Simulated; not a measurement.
**Single-point calculation, with input and output: Li6ZrMo3 (part 1 of 2)**

The run: single-point calculation of Li6ZrMo3 (Fm-3m, 10 atoms in the cell). Method and program: DFT PBE, scalar-relativistic, plane waves, PAW, spin-polarised.

The structure was made by a generator, so it may or may not be a known phase. Figures and captions count atoms from 1; the log counts them from 0 in places.

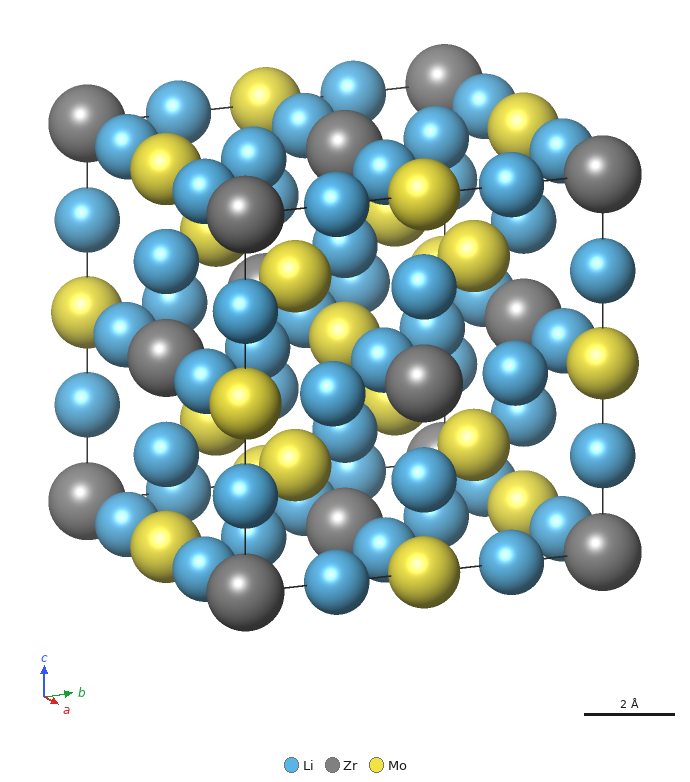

The structure as given in the input (spheres-only view of the cell 4 times as large as that of the calculation, set on its symmetry axes, seen slightly off an axis).

### The input
```yaml
crystal:
  lattice:
    - [0.0, 4.3852602182, 4.3852602182]
    - [4.3852602182, 0.0, 4.3852602182]
    - [4.3852602182, 4.3852602182, 0.0]
  atoms:
    - { symbol: Li, position: [0.7445792037, 0.2554207963, 0.2554207963] }
    - { symbol: Li, position: [0.2554207963, 0.2554207963, 0.7445792037] }
    - { symbol: Li, position: [0.2554207963, 0.7445792037, 0.7445792037] }
    - { symbol: Li, position: [0.2554207963, 0.7445792037, 0.2554207963] }
    - { symbol: Li, position: [0.7445792037, 0.2554207963, 0.7445792037] }
    - { symbol: Li, position: [0.7445792037, 0.7445792037, 0.2554207963] }
    - { symbol: Zr, position: [0.0, 0.0, 0.0], spin: 1.0 }
    - { symbol: Mo, position: [0.75, 0.75, 0.75], spin: 1.0 }
    - { symbol: Mo, position: [0.25, 0.25, 0.25], spin: 1.0 }
    - { symbol: Mo, position: [0.5, 0.5, 0.5], spin: 1.0 }
basis:
  ecutwfc: 420
kpoints:
  mp_grid: { grid: [4, 4, 4] }
hamiltonian:
  xc: pbe
scf:
  occupations: { method: gaussian, width: 0.1 }
  lower_state_search: "off"
output:
  forces: true
  stress: true
  eigenvalues: true
  populations: true
magnetization:
  spin_polarized: true
```

Run as:
```bash
dft run input.yaml --threads 1 --pin off --max-ram 2048MiB --backend cpu --events-out ev --progress --plain --runs-dir out
```

### The program's output
```
Engine: dft, aarch64-unknown-linux-gnu
Pseudopotentials: kind: paw
Pseudopotential: Li, paw, valence charge 3, recommended cutoff 420 eV (normal), Li.paw
Pseudopotential: Zr, paw, valence charge 12, recommended cutoff 420 eV (normal), Zr.paw
Pseudopotential: Mo, paw, valence charge 14, recommended cutoff 420 eV (normal), Mo.paw
Functional definition: PBE
  parameter kappa = 0.804
  parameter beta = 0.06672455060314922
  exchange = pbe_x(kappa = kappa, mu = beta*pi^2/3)
  correlation = pbe_c(beta = beta)
Crystal: 10 atoms, lattice volume = 168.662 Å³
Basis set: ecut = 420 eV, 3287 PW (Γ), exchange–correlation on 90×90×90 points (8 copies of the dense FFT grid, shifted against one another)
Bands: 48, of which v1, the nominal top of the filled ones, is band 36 counted from 1 (35 counted from 0)
Symmetry: 48 space group operations
Space group: Fm-3m (ITA 225), of the structure as read, at distance tolerance 5.5e-5 Å
Magnetic group: BNS 225.116 (UNI 1618), of the structure as read, at distance tolerance 5.5e-5 Å
k-points: 8 of 64
Non-local potential: Li, projectors of the file, l = 0: 3, l = 1: 2, l = 2: 1
Non-local potential: Zr, projectors of the file, l = 0: 3, l = 1: 2, l = 2: 2, l = 3: 2
Non-local potential: Mo, projectors of the file, l = 0: 3, l = 1: 2, l = 2: 2, l = 3: 1
PAW form: soft (Blöchl's): semilocal exchange-correlation on the pseudo side does not see the compensation charge
PAW one-centre angular grid: Li, 110 points (default); XC on 64 Gauss nodes
PAW one-centre angular grid: Zr, 590 points (default); XC on 64 Gauss nodes
PAW one-centre angular grid: Mo, 590 points (default); XC on 64 Gauss nodes
Initial density: superposition of atomic densities (chi_scale 0.1, normalization cell, long waves kept (reshape's long-wave potential 0.01 eV rms))
Starting moments: Σ|m| = 4 μB on 4 of 10 sites
Initial wavefunctions: pseudopotential atomic-orbital guess
Functional: x = pbe(κ = 0.804, μ = 0.2195149727645171), c = pbe(β = 0.06672455060314922)
SCF iter   1: F=—  HF=-20296.497680 eV  |F-HF|=—  |Δ(HF+E_count)|=         —  Δρ=1.22e-1 (↑1.22e-1 ↓1.05e-1)  dr2=2.89e2  dr2_m=1.27e0  M=0.850 μB ∫|m|=0.850 μB  β_m=0.30  ethr=3.10e-3  ⟨swp⟩=6.2  Hψ=2823  notcnv=0
preconditioner: auto → Kerker (q_TF=auto, 2.367 Å⁻¹)  [metal: Δε(μ)=0.019 eV  Ē_g=4.351 eV  σ=0.100 eV  W_gap=0.11  n_scr=26 (ndim 8)  ℏωp=15.1 eV  f_vac=0.000  D(μ)=6.80/eV (n_scr^D=58)]
spin=Collinear: Kerker preconditioning applied to the charge; magnetization (m = ρ↑ − ρ↓) channel mixes plain (no charge-response kernel on spin).
SCF iter   2: F=—  HF=-20263.283717 eV  |F-HF|=—  |Δ(HF+E_count)|=    3.32e1  Δρ=4.62e-2 (↑4.62e-2 ↓3.55e-2)  dr2=2.52e1  dr2_m=3.92e-1  M=2.589 μB ∫|m|=2.591 μB  β_m=0.30  ethr=3.10e-3  ⟨swp⟩=3.3  Hψ=1825  notcnv=0  defer=64
SCF iter   3: F=—  HF=-20261.496925 eV  |F-HF|=—  |Δ(HF+E_count)|=    1.79e0  Δρ=2.94e-2 (↑2.94e-2 ↓2.32e-2)  dr2=8.75e0  dr2_m=2.42e-1  M=1.398 μB ∫|m|=1.467 μB  β_m=0.30  ethr=3.10e-3  ⟨swp⟩=2.8  Hψ=1490  notcnv=0  defer=39
SCF iter   4: F=—  HF=-20260.898761 eV  |F-HF|=—  |Δ(HF+E_count)|=   5.98e-1  Δρ=1.83e-2 (↑1.83e-2 ↓1.74e-2)  dr2=1.94e0  dr2_m=1.58e-1  M=2.073 μB ∫|m|=2.093 μB  β_m=0.30  ethr=3.10e-3  ⟨swp⟩=2.4  Hψ=1023  notcnv=0  defer=38
SCF iter   5: F=—  HF=-20261.100987 eV  |F-HF|=—  |Δ(HF+E_count)|=   2.02e-1  Δρ=2.66e-2 (↑2.66e-2 ↓2.06e-2)  dr2=1.22e1  dr2_m=1.42e-1  M=2.425 μB ∫|m|=2.446 μB  β_m=0.30  ethr=2.70e-3  ⟨swp⟩=2.5  Hψ=1284  notcnv=0  defer=40
SCF iter   6: F=—  HF=-20261.021445 eV  |F-HF|=—  |Δ(HF+E_count)|=   7.95e-2  Δρ=2.46e-2 (↑2.12e-2 ↓2.46e-2)  dr2=7.76e0  dr2_m=1.84e-1  M=2.845 μB ∫|m|=2.867 μB  β_m=0.30  ethr=2.70e-3  ⟨swp⟩=2.6  Hψ=1149  notcnv=0  defer=40
SCF iter   7: F=—  HF=-20261.671173 eV  |F-HF|=—  |Δ(HF+E_count)|=   6.50e-1  Δρ=3.10e-2 (↑3.10e-2 ↓2.77e-2)  dr2=1.68e1  dr2_m=8.30e-2  M=1.472 μB ∫|m|=1.590 μB  β_m=0.30  ethr=2.70e-3  ⟨swp⟩=2.6  Hψ=1332  notcnv=0  defer=29
SCF iter   8: F=—  HF=-20260.783017 eV  |F-HF|=—  |Δ(HF+E_count)|=   8.88e-1  Δρ=1.60e-2 (↑1.60e-2 ↓9.81e-3)  dr2=2.98e0  dr2_m=6.80e-2  M=2.321 μB ∫|m|=2.385 μB  β_m=0.30  ethr=2.70e-3  ⟨swp⟩=2.1  Hψ=1124  notcnv=0  defer=34
SCF iter   9: F=—  HF=-20260.700564 eV  |F-HF|=—  |Δ(HF+E_count)|=   8.25e-2  Δρ=9.19e-3 (↑6.99e-3 ↓9.19e-3)  dr2=3.05e-1  dr2_m=7.99e-2  M=2.423 μB ∫|m|=2.503 μB  β_m=0.30  ethr=2.70e-3  ⟨swp⟩=1.8  Hψ=908  notcnv=0  defer=34
SCF iter  10: F=—  HF=-20260.746244 eV  |F-HF|=—  |Δ(HF+E_count)|=   4.57e-2  Δρ=1.02e-2 (↑7.19e-3 ↓1.02e-2)  dr2=4.92e-1  dr2_m=8.36e-2  M=2.591 μB ∫|m|=2.699 μB  β_m=0.30  ethr=4.24e-4  ⟨swp⟩=1.2  Hψ=764  notcnv=0  defer=30
SCF iter  11: F=—  HF=-20260.784642 eV  |F-HF|=—  |Δ(HF+E_count)|=   3.84e-2  Δρ=7.89e-3 (↑7.89e-3 ↓7.79e-3)  dr2=4.45e-1  dr2_m=6.47e-2  M=2.634 μB ∫|m|=2.787 μB  β_m=0.30  ethr=4.24e-4  ⟨swp⟩=1.1  Hψ=743  notcnv=0  defer=30
SCF iter  12: F=—  HF=-20260.803210 eV  |F-HF|=—  |Δ(HF+E_count)|=   1.86e-2  Δρ=1.01e-2 (↑4.56e-3 ↓1.01e-2)  dr2=1.97e-1  dr2_m=7.88e-2  M=2.895 μB ∫|m|=3.131 μB  β_m=0.30  ethr=4.24e-4  ⟨swp⟩=1.6  Hψ=772  notcnv=0  defer=28
SCF iter  13: F=—  HF=-20260.836944 eV  |F-HF|=—  |Δ(HF+E_count)|=   3.37e-2  Δρ=8.55e-3 (↑4.80e-3 ↓8.55e-3)  dr2=1.02e-1  dr2_m=6.64e-2  M=3.015 μB ∫|m|=3.369 μB  β_m=0.30  ethr=2.74e-4  ⟨swp⟩=1.1  Hψ=745  notcnv=0  defer=28
SCF iter  14: F=—  HF=-20260.864822 eV  |F-HF|=—  |Δ(HF+E_count)|=   2.79e-2  Δρ=6.54e-3 (↑4.89e-3 ↓6.54e-3)  dr2=2.41e-2  dr2_m=4.95e-2  M=3.065 μB ∫|m|=3.513 μB  β_m=0.30  ethr=1.41e-4  ⟨swp⟩=1.6  Hψ=785  notcnv=0  defer=23
SCF iter  15: F=—  HF=-20260.893608 eV  |F-HF|=—  |Δ(HF+E_count)|=   2.88e-2  Δρ=7.02e-3 (↑7.02e-3 ↓3.12e-3)  dr2=9.70e-2  dr2_m=3.69e-2  M=3.074 μB ∫|m|=3.642 μB  β_m=0.30  ethr=3.35e-5  ⟨swp⟩=2.0  Hψ=966  notcnv=0  defer=26
Mixer restart at iter 15: flushing history
spin-set hold released at iteration 15 (site moments contracting): the magnetisation degrees of freedom join the quasi-Newton model from the next iteration; the mixer history was flushed
SCF iter  16: F=—  HF=-20260.908913 eV  |F-HF|=—  |Δ(HF+E_count)|=   1.53e-2  Δρ=5.98e-3 (↑4.52e-3 ↓5.98e-3)  dr2=2.82e-2  dr2_m=3.84e-2  M=3.216 μB ∫|m|=3.912 μB  β_m=0.41  ethr=3.35e-5  ⟨swp⟩=2.1  Hψ=933  notcnv=0  defer=26
SCF iter  17: F=—  HF=-20260.931892 eV  |F-HF|=—  |Δ(HF+E_count)|=   2.30e-2  Δρ=5.90e-3 (↑5.90e-3 ↓3.91e-3)  dr2=4.60e-2  dr2_m=3.43e-2  M=3.296 μB ∫|m|=4.201 μB  β_m=0.63  ethr=3.35e-5  ⟨swp⟩=1.5  Hψ=874  notcnv=0  defer=26
SCF iter  18: F=—  HF=-20260.960765 eV  |F-HF|=—  |Δ(HF+E_count)|=   2.89e-2  Δρ=4.27e-3 (↑3.83e-3 ↓4.27e-3)  dr2=5.43e-3  dr2_m=2.41e-2  M=3.395 μB ∫|m|=4.537 μB  β_m=0.62  ethr=3.35e-5  ⟨swp⟩=1.9  Hψ=947  notcnv=0  defer=26
SCF iter  19: F=—  HF=-20260.998384 eV  |F-HF|=—  |Δ(HF+E_count)|=   3.76e-2  Δρ=5.29e-3 (↑5.29e-3 ↓3.83e-3)  dr2=6.25e-2  dr2_m=2.74e-2  M=3.511 μB ∫|m|=5.165 μB  β_m=0.12  ethr=7.54e-6  ⟨swp⟩=2.4  Hψ=1301  notcnv=0  defer=30  recentre
SCF iter  20: F=—  HF=-20260.979822 eV  |F-HF|=—  |Δ(HF+E_count)|=   1.86e-2  Δρ=4.23e-3 (↑4.23e-3 ↓3.94e-3)  dr2=4.25e-3  dr2_m=2.46e-2  M=3.432 μB ∫|m|=4.860 μB  β_m=0.33  ethr=7.54e-6  ⟨swp⟩=2.0  Hψ=1078  notcnv=0  defer=30
SCF iter  21: F=—  HF=-20261.039680 eV  |F-HF|=—  |Δ(HF+E_count)|=   5.99e-2  Δρ=3.97e-3 (↑3.97e-3 ↓3.00e-3)  dr2=1.84e-2  dr2_m=1.70e-2  M=3.561 μB ∫|m|=5.849 μB  β_m=0.31  ethr=5.90e-6  ⟨swp⟩=2.9  Hψ=1535  notcnv=0  defer=30
SCF iter  22: F=—  HF=-20261.091840 eV  |F-HF|=—  |Δ(HF+E_count)|=   5.22e-2  Δρ=2.47e-3 (↑2.47e-3 ↓1.48e-3)  dr2=1.95e-2  dr2_m=4.83e-3  M=3.379 μB ∫|m|=6.934 μB  β_m=0.71  ethr=5.90e-6  ⟨swp⟩=3.0  Hψ=1645  notcnv=0  defer=30
SCF iter  23: F=—  HF=-20261.112982 eV  |F-HF|=—  |Δ(HF+E_count)|=   2.11e-2  Δρ=2.03e-3 (↑2.03e-3 ↓1.87e-3)  dr2=1.92e-2  dr2_m=3.84e-3  M=3.144 μB ∫|m|=8.089 μB  β_m=0.85  ethr=5.90e-6  ⟨swp⟩=2.9  Hψ=1624  notcnv=0  defer=33
SCF iter  24: F=—  HF=-20261.117734 eV  |F-HF|=—  |Δ(HF+E_count)|=   4.75e-3  Δρ=1.33e-3 (↑8.83e-4 ↓1.33e-3)  dr2=8.42e-3  dr2_m=1.25e-3  M=3.013 μB ∫|m|=8.223 μB  β_m=0.93  ethr=5.90e-6  ⟨swp⟩=2.5  Hψ=1356  notcnv=0  defer=34
SCF iter  25: F=—  HF=-20261.125591 eV  |F-HF|=—  |Δ(HF+E_count)|=   7.86e-3  Δρ=2.38e-3 (↑1.13e-3 ↓2.38e-3)  dr2=1.85e-2  dr2_m=2.94e-3  M=2.688 μB ∫|m|=8.895 μB  β_m=0.14  ethr=5.90e-6  ⟨swp⟩=2.9  Hψ=1386  notcnv=0  defer=34
SCF iter  26: F=—  HF=-20261.129541 eV  |F-HF|=—  |Δ(HF+E_count)|=   3.95e-3  Δρ=4.04e-3 (↑2.55e-3 ↓4.04e-3)  dr2=5.04e-2  dr2_m=1.01e-2  M=2.402 μB ∫|m|=9.526 μB  β_m=0.18  ethr=5.90e-6  ⟨swp⟩=2.9  Hψ=1388  notcnv=0  defer=34  recentre
SCF iter  27: F=—  HF=-20261.133992 eV  |F-HF|=—  |Δ(HF+E_count)|=   4.45e-3  Δρ=5.10e-3 (↑2.83e-3 ↓5.10e-3)  dr2=9.68e-2  dr2_m=1.31e-2  M=2.317 μB ∫|m|=9.690 μB  β_m=0.79  ethr=5.90e-6  ⟨swp⟩=1.9  Hψ=919  notcnv=0  defer=34
SCF iter  28: F=—  HF=-20261.139462 eV  |F-HF|=—  |Δ(HF+E_count)|=   5.47e-3  Δρ=5.61e-3 (↑2.89e-3 ↓5.61e-3)  dr2=1.15e-1  dr2_m=1.51e-2  M=2.174 μB ∫|m|=9.921 μB  β_m=0.16  ethr=5.90e-6  ⟨swp⟩=2.0  Hψ=957  notcnv=0  defer=34
SCF iter  29: F=—  HF=-20261.137802 eV  |F-HF|=—  |Δ(HF+E_count)|=   1.66e-3  Δρ=4.27e-3 (↑1.93e-3 ↓4.27e-3)  dr2=5.95e-2  dr2_m=9.07e-3  M=2.206 μB ∫|m|=9.531 μB  β_m=0.57  ethr=5.90e-6  ⟨swp⟩=2.7  Hψ=1227  notcnv=0  defer=34
SCF iter  30: F=—  HF=-20261.123345 eV  |F-HF|=—  |Δ(HF+E_count)|=   1.45e-2  Δρ=1.84e-3 (↑8.19e-4 ↓1.84e-3)  dr2=8.05e-3  dr2_m=2.03e-3  M=2.794 μB ∫|m|=8.787 μB  β_m=0.78  ethr=5.90e-6  ⟨swp⟩=2.6  Hψ=1416  notcnv=0  defer=37
SCF iter  31: F=—  HF=-20261.134048 eV  |F-HF|=—  |Δ(HF+E_count)|=   1.07e-2  Δρ=2.98e-3 (↑1.24e-3 ↓2.98e-3)  dr2=2.13e-2  dr2_m=5.01e-3  M=2.341 μB ∫|m|=9.462 μB  β_m=0.36  ethr=5.90e-6  ⟨swp⟩=2.8  Hψ=1401  notcnv=0  defer=37  recentre
SCF iter  32: F=—  HF=-20261.132940 eV  |F-HF|=—  |Δ(HF+E_count)|=   1.11e-3  Δρ=2.47e-3 (↑1.08e-3 ↓2.47e-3)  dr2=8.16e-3  dr2_m=4.27e-3  M=2.359 μB ∫|m|=9.418 μB  β_m=0.85  ethr=5.90e-6  ⟨swp⟩=1.6  Hψ=839  notcnv=0  defer=37
SCF iter  33: F=—  HF=-20261.117216 eV  |F-HF|=—  |Δ(HF+E_count)|=   1.57e-2  Δρ=1.47e-3 (↑6.20e-4 ↓1.47e-3)  dr2=6.06e-3  dr2_m=1.27e-3  M=3.092 μB ∫|m|=8.222 μB  β_m=0.97  ethr=5.90e-6  ⟨swp⟩=3.1  Hψ=1530  notcnv=0  defer=37
SCF iter  34: F=—  HF=-20261.127771 eV  |F-HF|=—  |Δ(HF+E_count)|=   1.06e-2  Δρ=2.36e-3 (↑9.35e-4 ↓2.36e-3)  dr2=1.82e-2  dr2_m=2.99e-3  M=2.610 μB ∫|m|=9.037 μB  β_m=0.49  ethr=5.90e-6  ⟨swp⟩=2.7  Hψ=1422  notcnv=0  defer=37  recentre
SCF iter  35: F=—  HF=-20261.126596 eV  |F-HF|=—  |Δ(HF+E_count)|=   1.18e-3  Δρ=2.30e-3 (↑1.05e-3 ↓2.30e-3)  dr2=1.87e-2  dr2_m=2.97e-3  M=2.652 μB ∫|m|=8.967 μB  β_m=0.99  ethr=5.90e-6  ⟨swp⟩=1.1  Hψ=795  notcnv=0  defer=37
SCF iter  36: F=—  HF=-20261.136208 eV  |F-HF|=—  |Δ(HF+E_count)|=   9.61e-3  Δρ=3.71e-3 (↑1.77e-3 ↓3.71e-3)  dr2=5.57e-2  dr2_m=6.96e-3  M=2.300 μB ∫|m|=9.449 μB  β_m=0.59  ethr=5.90e-6  ⟨swp⟩=2.4  Hψ=1327  notcnv=0  defer=37  recentre
SCF iter  37: F=—  HF=-20261.117755 eV  |F-HF|=—  |Δ(HF+E_count)|=   1.85e-2  Δρ=1.86e-3 (↑1.01e-3 ↓1.86e-3)  dr2=1.41e-2  dr2_m=1.95e-3  M=3.077 μB ∫|m|=8.336 μB  β_m=0.43  ethr=5.90e-6  ⟨swp⟩=3.0  Hψ=1499  notcnv=0  defer=37
SCF iter  38: F=—  HF=-20261.107400 eV  |F-HF|=—  |Δ(HF+E_count)|=   1.04e-2  Δρ=2.78e-3 (↑1.27e-3 ↓2.78e-3)  dr2=3.46e-2  dr2_m=3.34e-3  M=3.453 μB ∫|m|=7.575 μB  β_m=0.14  ethr=5.90e-6  ⟨swp⟩=2.7  Hψ=1476  notcnv=0  defer=37  recentre
SCF iter  39: F=—  HF=-20261.112044 eV  |F-HF|=—  |Δ(HF+E_count)|=   4.64e-3  Δρ=1.94e-3 (↑9.43e-4 ↓1.94e-3)  dr2=1.56e-2  dr2_m=1.86e-3  M=3.307 μB ∫|m|=7.843 μB  β_m=0.76  ethr=5.90e-6  ⟨swp⟩=2.1  Hψ=1092  notcnv=0  defer=37
SCF iter  40: F=—  HF=-20261.094779 eV  |F-HF|=—  |Δ(HF+E_count)|=   1.73e-2  Δρ=4.64e-3 (↑2.18e-3 ↓4.64e-3)  dr2=1.03e-1  dr2_m=8.63e-3  M=3.634 μB ∫|m|=7.083 μB  β_m=0.43  ethr=5.90e-6  ⟨swp⟩=2.9  Hψ=1447  notcnv=0  defer=37  recentre
SCF iter  41: F=—  HF=-20261.093910 eV  |F-HF|=—  |Δ(HF+E_count)|=   8.68e-4  Δρ=4.50e-3 (↑2.04e-3 ↓4.50e-3)  dr2=8.82e-2  dr2_m=8.59e-3  M=3.638 μB ∫|m|=7.096 μB  β_m=0.26  ethr=5.90e-6  ⟨swp⟩=1.0  Hψ=774  notcnv=0  defer=34
```

The PBE single point behind this (10 atoms in its input) needed 1.9 min of wall time on one thread of Arm Neoverse V2, with a peak memory of 0.66 GiB. The host was shared, so the time is rough. The program was a development build.
